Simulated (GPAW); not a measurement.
# X-ray absorption near the Sc L₃ edge of ScHO₂

ScHO₂ in the trigonal space group R3̄m, with a = 3.233 Å and c = 13.593 Å. The nearest neighbours of the Sc atom in question are six O at 2.14 Å. GPAW gave the spectrum, with LDA and dipole transitions into the empty bands. One of the 16 atoms of the repeated cell carries a full core hole. Each line is drawn as a Gaussian of 0.9 eV full width that widens to 3.5 eV at 25 eV.

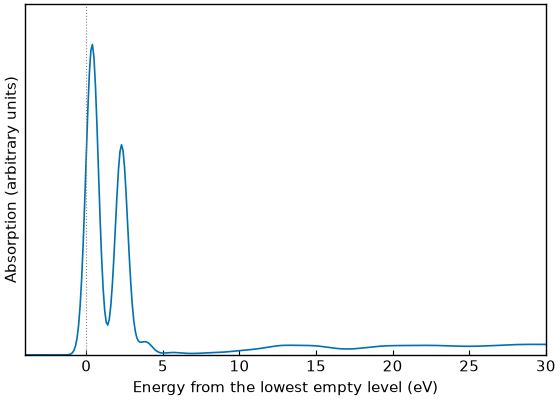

## Questions

1. Where does the second highest maximum lie, and how high is it beside the highest?
2. Which states does this edge probe?
3. At what energy does the absorption peak in the range shown?

## Answers

1. At 2.3 eV, with 68 % of the height.
2. An L₃ edge shows transitions from the 2p level into empty d and, weakly, s states on the absorbing atom.
3. 0.4 eV above the lowest empty level.

The L₂ edge, which follows at higher energy, isn't included. The coupling between the 2p hole and the 3d electrons, which reshapes the L edges of such metals, is left out. With holes 5.9 Å apart the shape may not be converged with the size of the cell. The run says nothing on whether this crystal structure is the stable one.

Unless a measurement is named, the values are calculated.

Measured cost of the runs behind these results (GPAW, LDA, ScHO2, cutoff 500 eV), all on 4 MPI ranks of Intel Xeon 6975P-C (Granite Rapids), shared host:

| run | atoms | k-mesh | spectrum's k-mesh | empty bands | core hole | wall time |
| --- | --- | --- | --- | --- | --- | --- |
| SCF | 4 | 9×9×9 | – | – | – | 39 s |
| core-level spectrum | 16 | 4×4×4 | 5×5×5 | 120 | FCH | 1.9 min |
